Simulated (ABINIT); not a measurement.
# Ag: phonon dispersion

Silver (Ag, space group Fm3̄m, No. 225), with a = 4.148 Å. The phonons were computed with PBE in ABINIT by linear response on a 4 × 4 × 4 mesh of wavevectors, at the computed lattice constants. The density of states is smoothed a little.

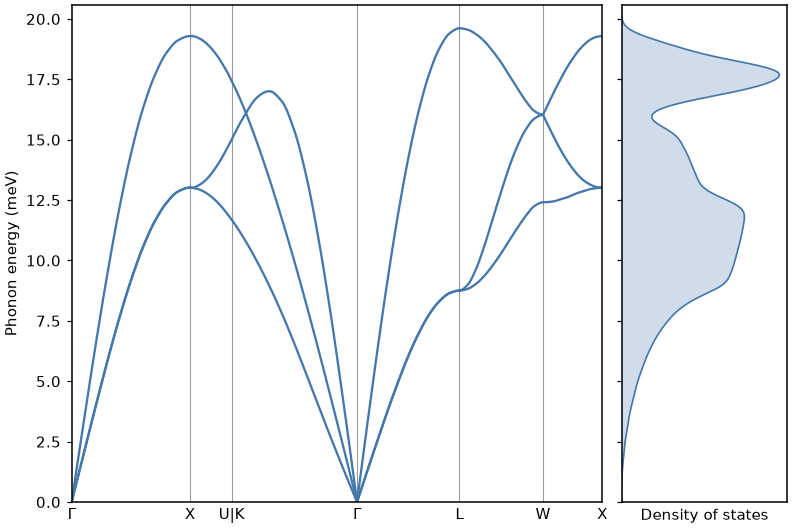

One atom in the primitive cell leaves just the three acoustic branches. The highest frequency on these lines is 19.6 meV, at L. The slopes of the acoustic branches next to Γ give speeds of sound towards X of 2.0 km/s for the two transverse waves and 3.3 km/s for the longitudinal one.

| point | frequencies (meV) |
| --- | --- |
| Γ | 0.0 (3×) |
| X | 13.0 (2×), 19.3 |
| U, K | 11.7, 15.0, 17.4 |
| L | 8.8 (2×), 19.6 |
| W | 12.4, 16.0 (2×) |

Measured cost of this study's runs, whether or not they are used above (ABINIT, PBE, Ag, 1 atom, k-mesh 16×16×16, cutoff 37 Ha), on shared hosts:

| run | q-mesh | hardware | wall time |
| --- | --- | --- | --- |
| single point | – | 16 MPI ranks of Arm Neoverse V2 | 5.8 s |
| phonons by linear response | 4×4×4 | 16 MPI ranks of Arm Neoverse V2 | 19 min |
| phonon dispersion | 4×4×4 | 1 thread of Arm Neoverse V2 | 0.58 s |

Each time is that of one step. Some steps read the files of earlier runs, which need not all be listed here.
